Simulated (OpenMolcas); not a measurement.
## Multiconfigurational calculation for Ni³⁺

Ni³⁺, among 2 point charges of −3 e at 2.34 Å, linear (D∞h), whose field is part of the energies. Computed at this level: state-averaged CASSCF, active space 7 electrons in the shell 3d, basis ANO-RCC-VDZP, DKH2 scalar Hamiltonian, spin-orbit coupling by RASSI with atomic mean-field integrals (OpenMolcas).

### The input
```
&GATEWAY
Coord
1

Ni 0.0 0.0 0.0
Basis=ANO-RCC-VDZP
Group=XYZ
NoMove
AngMom=0.0 0.0 0.0
AMFI
XField
1 Angstrom 0
0.000000 0.000000 2.340000 -3.000000
&SEWARD
&RASSCF
FileOrb=start.orb
Symmetry=1
Spin=4
nActEl=7 0 0
Inactive=3 6
Ras2=5 0
CIRoot=10 10 1
SDav=10
CIMx=300
Iter=120 100
PrWF=0.3
OrbListing=Nothing
MaxOrb=0
>>> COPY $Project.JobIph JOB001
&RASSCF
FileOrb=start.orb
Symmetry=1
Spin=2
nActEl=7 0 0
Inactive=3 6
Ras2=5 0
CIRoot=40 40 1
SDav=40
CIMx=300
Iter=120 100
PrWF=0.3
OrbListing=Nothing
MaxOrb=0
>>> COPY $Project.JobIph JOB002
&RASSI
NrOfJobIphs=2 10 40
1 2 3 4 5 6 7 8 9 10
1 2 3 4 5 6 7 8 9 10 11 12 13 14 15 16 17 18 19 20 21 22 23 24 25 26 27
28 29 30 31 32 33 34 35 36 37 38 39 40
IphNames
JOB001
JOB002
EJob
SpinOrbit
DIPRint=1.0
SOCoupling=1000.0
Subsets=2
Property=9
'ANGMOM' 1 'ANGMOM' 2 'ANGMOM' 3 'MLTPL  1' 1 'MLTPL  1' 2 'MLTPL  1' 3
'AMFI' 1 'AMFI' 2 'AMFI' 3
SOProperty=3
'ANGMOM' 1 'ANGMOM' 2 'ANGMOM' 3
```

The file start.orb holds starting orbitals from an earlier step. A driver script formed the levels outside the program, from RASSI's spin-orbit matrix and the active-space energies, averaged over the components of each term or state.

Command:
```bash
OMP_NUM_THREADS=1 MOLCAS_MEM=1689 MOLCAS_PROJECT=a pymolcas a.inp > a.log  # once for each step of the input, in one work folder
```

### Output (extracts)
```
--- SEWARD ---
Basis set label: NI.ANO-RCC...5S4P2D1F.

      Electronic valence basis set:
      ------------------
      Associated Effective Charge  28.000000 au
      Associated Actual Charge     28.000000 au
      Nuclear Model: Point charge

      Shell  nPrim  nBasis  Cartesian Spherical Contaminant
         s      21       5        X
         p      15       4        X
         d      10       2                 X
         f       6       1                 X
                  Relativistic Douglas-Kroll-Hess integrals:
                    - DKH order of Hamiltonian: 2
                    - DKH order of Properties : 0
                  Atomic mean-field integrals
--- RASSCF ---
Wave function specifications:
      -----------------------------

      Number of closed shell electrons          18
      Number of electrons in active shells       7
      Max number of holes in RAS1 space          0
      Max nr of electrons in RAS3 space          0
      Number of inactive orbitals                9
      Number of active orbitals                  5
      Number of secondary orbitals              20
      Spin quantum number                      1.5
      State symmetry                             1
Orbital specifications:
      -----------------------

      Symmetry species                           1   2
                                                ag  au
      Frozen orbitals                            0   0
      Inactive orbitals                          3   6
      Active orbitals                            5   0
      RAS1 orbitals                              0   0
      RAS2 orbitals                              5   0
      RAS3 orbitals                              0   0
      Secondary orbitals                         7  13
      Deleted orbitals                           0   0
      Number of basis functions                 15  19
      Number of CSFs                            10
      Number of root(s) required                10
      Iter CI   SX   CI       RASSCF       Energy    max ROT     max BLB   max BLB  Level Ln srch  Step   QN
          iter iter root      energy       change     param      element    value   shift minimum  type update
 Nr of preliminary CI iterations:   1
      Total energies have been shifted. Add                -1000.00 au
        1   1    7    0  -520.59304000    0.00E+00  -1.68E-01*   6  13 1  6.94E-01*  0.00   0.00    SX    NO
        2   1    7    0  -520.91243194   -3.19E-01* -8.28E-02    5  11 2  4.32E-01*  0.00   0.00    SX    NO
        3   1    7    0  -520.95283926   -4.04E-02* -6.47E-02    6  12 2 -2.36E-01*  0.00   0.00    SX    NO
        4   1    7    0  -520.97462492   -2.18E-02*  4.86E-02    5  11 2  1.86E-01*  0.00   0.00    SX    NO
        5   1    6    0  -520.98330764   -8.68E-03*  1.95E-02    6  12 2 -1.41E-01*  0.00   0.56    LS   YES
        6   1    6    0  -520.99859847   -1.53E-02*  2.29E-03    7  14 1  1.10E-02*  0.00   1.10    QN   YES
        7   1    5    0  -520.99873107   -1.33E-04* -1.31E-04    5  11 2  9.53E-04*  0.00   0.98    QN   YES
        8   1    4    0  -520.99873137   -3.00E-07*  1.95E-05    5  11 2  1.04E-04*  0.00   1.09    QN   YES
        9   1    3    0  -520.99873138   -4.72E-09  -2.31E-06    6  13 1  4.22E-06   0.00   1.00    QN   YES
      Convergence after  9 iterations
       10   1    3    0  -520.99873138   -1.71E-11  -2.31E-06    6   9 1 -2.92E-07   0.00   1.00    QN   YES
      Natural orbitals and occupation numbers for root  1
      sym 1:   1.500000   1.500000   1.000000   1.500000   1.500000
      Natural orbitals and occupation numbers for root  2
      sym 1:   1.500000   1.500000   1.000000   1.500000   1.500000
      Natural orbitals and occupation numbers for root  3
      sym 1:   1.539720   1.460280   1.000000   1.460280   1.539720
::    RASSCF root number  1 Total energy:  -1521.03902828
::    RASSCF root number  2 Total energy:  -1521.03902828
::    RASSCF root number  3 Total energy:  -1521.02981081
::    RASSCF root number  4 Total energy:  -1521.02615528
::    RASSCF root number  5 Total energy:  -1521.02615528
::    RASSCF root number  6 Total energy:  -1521.02572457
::    RASSCF root number  7 Total energy:  -1521.02572457
::    RASSCF root number  8 Total energy:  -1520.95286714
::    RASSCF root number  9 Total energy:  -1520.91140978
::    RASSCF root number 10 Total energy:  -1520.91140978
--- RASSCF ---
Wave function specifications:
      -----------------------------

      Number of closed shell electrons          18
      Number of electrons in active shells       7
      Max number of holes in RAS1 space          0
      Max nr of electrons in RAS3 space          0
      Number of inactive orbitals                9
      Number of active orbitals                  5
      Number of secondary orbitals              20
      Spin quantum number                      0.5
      State symmetry                             1
Orbital specifications:
      -----------------------

      Symmetry species                           1   2
                                                ag  au
      Frozen orbitals                            0   0
      Inactive orbitals                          3   6
      Active orbitals                            5   0
      RAS1 orbitals                              0   0
      RAS2 orbitals                              5   0
      RAS3 orbitals                              0   0
      Secondary orbitals                         7  13
      Deleted orbitals                           0   0
      Number of basis functions                 15  19
      Number of CSFs                            40
      Number of root(s) required                40
      Iter CI   SX   CI       RASSCF       Energy    max ROT     max BLB   max BLB  Level Ln srch  Step   QN
          iter iter root      energy       change     param      element    value   shift minimum  type update
 Nr of preliminary CI iterations:   1
      Total energies have been shifted. Add                -1000.00 au
        1   1    5    0  -520.85938698    0.00E+00   6.04E-03    6  13 1 -1.80E-02*  0.00   0.00    SX    NO
        2   1    6    0  -520.85962044   -2.33E-04* -3.45E-03    6  12 2 -1.69E-02*  0.00   0.00    SX    NO
        3   1    6    0  -520.85967884   -5.84E-05* -2.99E-03    6  12 2  1.13E-02*  0.00   0.00    SX    NO
        4   1    6    0  -520.85971420   -3.54E-05*  2.39E-03    6  12 2 -9.47E-03*  0.00   0.00    SX    NO
        5   1    6    0  -520.85973767   -2.35E-05*  1.06E-03    6  12 2  7.61E-03*  0.00   0.55    LS   YES
        6   1    4    0  -520.85978178   -4.41E-05* -9.49E-06    6  13 1 -4.16E-05   0.00   1.01    QN   YES
        7   1    3    0  -520.85978178   -1.63E-09   1.24E-06    6  12 2 -4.02E-06   0.00   1.04    QN   YES
      Convergence after  7 iterations
        8   1    3    0  -520.85978178   -1.16E-11   1.24E-06    6  12 2 -6.46E-07   0.00   1.04    QN   YES
      Natural orbitals and occupation numbers for root  1
      sym 1:   1.564532   1.384766   1.156095   1.316355   1.578252
      Natural orbitals and occupation numbers for root  2
      sym 1:   1.564532   1.156095   1.316355   1.384766   1.578252
      Natural orbitals and occupation numbers for root  3
      sym 1:   1.267672   0.705383   1.674250   1.674250   1.678445
::    RASSCF root number  1 Total energy:  -1520.93876968
::    RASSCF root number  2 Total energy:  -1520.93876968
::    RASSCF root number  3 Total energy:  -1520.93842785
::    RASSCF root number  4 Total energy:  -1520.93842785
::    RASSCF root number  5 Total energy:  -1520.93831207
::    RASSCF root number  6 Total energy:  -1520.93339262
::    RASSCF root number  7 Total energy:  -1520.93339262
::    RASSCF root number  8 Total energy:  -1520.92520877
::    RASSCF root number  9 Total energy:  -1520.92416426
::    RASSCF root number 10 Total energy:  -1520.92416426
::    RASSCF root number 11 Total energy:  -1520.92236938
::    RASSCF root number 12 Total energy:  -1520.92236938
::    RASSCF root number 13 Total energy:  -1520.91542847
::    RASSCF root number 14 Total energy:  -1520.91542847
::    RASSCF root number 15 Total energy:  -1520.91398422
::    RASSCF root number 16 Total energy:  -1520.91398422
::    RASSCF root number 17 Total energy:  -1520.90118027
::    RASSCF root number 18 Total energy:  -1520.90118027
::    RASSCF root number 19 Total energy:  -1520.89944046
::    RASSCF root number 20 Total energy:  -1520.89944046
::    RASSCF root number 21 Total energy:  -1520.89234479
::    RASSCF root number 22 Total energy:  -1520.88479766
::    RASSCF root number 23 Total energy:  -1520.88479766
::    RASSCF root number 24 Total energy:  -1520.87795714
::    RASSCF root number 25 Total energy:  -1520.87676569
::    RASSCF root number 26 Total energy:  -1520.87676569
::    RASSCF root number 27 Total energy:  -1520.86652706
::    RASSCF root number 28 Total energy:  -1520.86652706
::    RASSCF root number 29 Total energy:  -1520.80463556
::    RASSCF root number 30 Total energy:  -1520.80173664
--- RASSI ---
SPIN-FREE ENERGIES:
  (Shifted by EMIN (a.u.) =      -1521.0390282806)

 SF State       Relative EMIN(au)   Rel lowest level(eV)    D:o, cm**(-1)      L_eff

     1             0.0000000000        0.0000000000              0.0000         3.0
     2             0.0000000000        0.0000000000              0.0000         3.0
     3             0.0092174707        0.2508201546           2023.0010         2.8
     4             0.0128730026        0.3502922450           2825.2975         3.0
     5             0.0128730026        0.3502922450           2825.2975         3.0
     6             0.0133037144        0.3620125104           2919.8278         2.9
     7             0.0133037144        0.3620125104           2919.8278         2.9
     8             0.0861611374        2.3445639879          18910.1839         1.4
    11             0.1002586008        2.7281755096          22004.2194         4.0
    12             0.1002586008        2.7281755096          22004.2194         4.0
    13             0.1006004288        2.7374771250          22079.2420         4.0
    14             0.1006004288        2.7374771250          22079.2420         4.0
    15             0.1007162086        2.7406276522          22104.6527         4.0
    16             0.1056356644        2.8744928647          23184.3485         4.1
    17             0.1056356644        2.8744928647          23184.3485         4.1
    18             0.1138195109        3.0971866735          24980.4952         4.9
    19             0.1148640206        3.1256092311          25209.7386         4.0
    20             0.1148640206        3.1256092311          25209.7386         4.0
    21             0.1166588995        3.1744503740          25603.6690         4.8
    22             0.1166588995        3.1744503740          25603.6690         4.8
    23             0.1235998083        3.3633221246          27127.0224         4.6
    24             0.1235998083        3.3633221246          27127.0224         4.6
    25             0.1250440655        3.4026223637          27444.0002         1.5
    26             0.1250440655        3.4026223637          27444.0002         1.5
     9             0.1276185050        3.4726764306          28009.0243         1.1
    10             0.1276185050        3.4726764306          28009.0243         1.1
    27             0.1378480143        3.7510355602          30254.1421         4.9
    28             0.1378480143        3.7510355602          30254.1421         4.9
    29             0.1395878174        3.7983780140          30635.9848         2.6
    30             0.1395878174        3.7983780140          30635.9848         2.6
    31             0.1466834904        3.9914611138          32193.3050         1.2
    32             0.1542306183        4.1968289266          33849.7081         5.0
    33             0.1542306183        4.1968289266          33849.7081         5.0
    34             0.1610711397        4.3829689948          35351.0290         2.0
    35             0.1622625879        4.4153899540          35612.5217         2.0
    36             0.1622625879        4.4153899540          35612.5217         2.0
    37             0.1725012232        4.6939974129          37859.6424         5.0
    38             0.1725012232        4.6939974129          37859.6424         5.0
    39             0.2343927157        6.3781507210          51443.2549         3.1
    40             0.2372916444        6.4570345892          52079.4962         3.0
Eigenvalues of complex Hamiltonian:
   -----------------------------------
  (Shifted by EMIN (a.u.) =      -1521.0390282806)

 SO State       Relative EMIN(au)   Rel lowest level(eV)    D:o, cm**(-1)     J-value

     1            -0.0055383075        0.0000000000              0.0000         1.7
     2            -0.0055383075        0.0000000000              0.0000         1.7
     3            -0.0025101272        0.0824009835            664.6088         2.5
     4            -0.0025101272        0.0824009835            664.6088         2.5
     5             0.0006744533        0.1690578319           1363.5434         2.7
     6             0.0006744533        0.1690578319           1363.5434         2.7
     7             0.0040661302        0.2613500631           2107.9304         2.6
     8             0.0040661302        0.2613500631           2107.9304         2.6
     9             0.0055266741        0.3010934869           2428.4827         4.3
    10             0.0055266741        0.3010934869           2428.4827         4.3
    11             0.0065313554        0.3284322594           2648.9848         3.7
    12             0.0065313554        0.3284322594           2648.9848         3.7
    13             0.0087223944        0.3880534670           3129.8623         3.4
    14             0.0087223944        0.3880534670           3129.8623         3.4
    15             0.0097587332        0.4162536828           3357.3124         2.3
    16             0.0097587332        0.4162536828           3357.3124         2.3
    17             0.0118497464        0.4731530512           3816.2367         2.9
    18             0.0118497464        0.4731530512           3816.2367         2.9
    19             0.0126321713        0.4944439164           3987.9591         3.4
    20             0.0126321713        0.4944439164           3987.9591         3.4
    21             0.0150174123        0.5593496317           4511.4590         1.9
    22             0.0150174123        0.5593496317           4511.4590         1.9
    23             0.0163038923        0.5943565358           4793.8088         2.4
    24             0.0163038923        0.5943565358           4793.8088         2.4
    25             0.0176689508        0.6315016700           5093.4045         1.6
    26             0.0176689508        0.6315016700           5093.4045         1.6
    27             0.0189255419        0.6656952532           5369.1943         1.6
    28             0.0189255419        0.6656952532           5369.1943         1.6
    29             0.0854045578        2.4746814339          19959.6518         1.8
    30             0.0854045578        2.4746814339          19959.6518         1.8
    31             0.0856346835        2.4809434718          20010.1586         2.2
    32             0.0856346835        2.4809434718          20010.1586         2.2
    33             0.0970801238        2.7923897704          22522.1424         4.2
    34             0.0970801238        2.7923897704          22522.1424         4.2
    35             0.0977071644        2.8094524128          22659.7619         3.7
    36             0.0977071644        2.8094524128          22659.7619         3.7
    37             0.0979872779        2.8170746905          22721.2397         4.4
    38             0.0979872779        2.8170746905          22721.2397         4.4
    39             0.1026119138        2.9429174443          23736.2300         3.0
    40             0.1026119138        2.9429174443          23736.2300         3.0
    41             0.1028847067        2.9503405165          23796.1011         3.6
Weights of the five most important spin-orbit-free states for each spin-orbit state.

 SO State  Total energy (au)           Spin-free states, spin, and weights
 -------------------------------------------------------------------------------------------------------
    1        -0.005538       2 1.5  0.4989    1 1.5  0.4989   19 0.5  0.0011   20 0.5  0.0011   32 0.5  0.0000
    2        -0.005538       2 1.5  0.4989    1 1.5  0.4989   19 0.5  0.0011   20 0.5  0.0011   32 0.5  0.0000
    3        -0.002510       1 1.5  0.4747    2 1.5  0.4747    4 1.5  0.0244    5 1.5  0.0244   16 0.5  0.0005
    4        -0.002510       1 1.5  0.4747    2 1.5  0.4747    4 1.5  0.0244    5 1.5  0.0244   17 0.5  0.0005
    5         0.000674       2 1.5  0.4527    1 1.5  0.4527    4 1.5  0.0417    5 1.5  0.0417    7 1.5  0.0047
    6         0.000674       2 1.5  0.4527    1 1.5  0.4527    4 1.5  0.0417    5 1.5  0.0417    7 1.5  0.0047
    7         0.004066       1 1.5  0.4159    2 1.5  0.4159    4 1.5  0.0490    5 1.5  0.0490    3 1.5  0.0235
    8         0.004066       1 1.5  0.4159    2 1.5  0.4159    4 1.5  0.0490    5 1.5  0.0490    3 1.5  0.0235
    9         0.005527       3 1.5  0.6735    7 1.5  0.1509    6 1.5  0.1509    5 1.5  0.0106    4 1.5  0.0106
   10         0.005527       3 1.5  0.6735    7 1.5  0.1509    6 1.5  0.1509    5 1.5  0.0106    4 1.5  0.0106
   11         0.006531       3 1.5  0.5733    6 1.5  0.1459    7 1.5  0.1459    1 1.5  0.0494    2 1.5  0.0494
   12         0.006531       3 1.5  0.5733    6 1.5  0.1459    7 1.5  0.1459    1 1.5  0.0494    2 1.5  0.0494
```

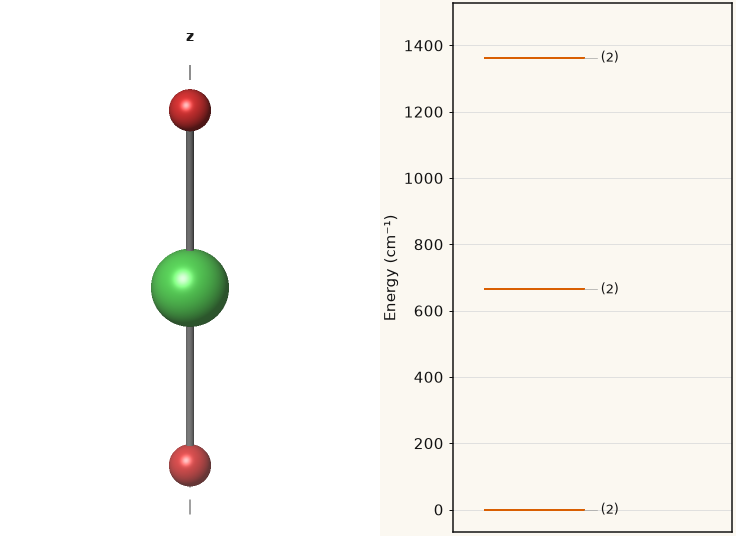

*Ni³⁺ (3d⁷) among 2 point charges of −3 e at 2.34 Å, arranged as: linear (D∞h), with its levels. Labels give the representation in O, Td, D4 or D3 as the site allows (double group for half-integer spin) where it could be assigned and, in brackets, the degeneracy; spin-free states, where drawn, share the zero of the spin-orbit levels.*

The ground level is a Kramers doublet, 100 % from states of spin multiplicity 4. Its principal g values are 0.00, 0.00 and 12.00, easy-axis. The next level lies at 665 cm⁻¹.

### Key numbers

- outcome: converged
- energy of the lowest spin-free term: −1521.03903 hartree
- energy of the lowest spin-orbit level: −1521.04457 hartree
- largest spread among components of a term: 0.0 cm⁻¹
- hardware: 1 thread of Intel Xeon (Granite Rapids), 192 GiB of memory available, shared host
- wall time: 7 s

### Remarks

Without dynamic correlation the splittings between terms come out too large, often by 20 to 50 %. Caveats: point charges lack covalency, field too small at true ligand charges; small active space favours high spin, ground spin may be wrong.
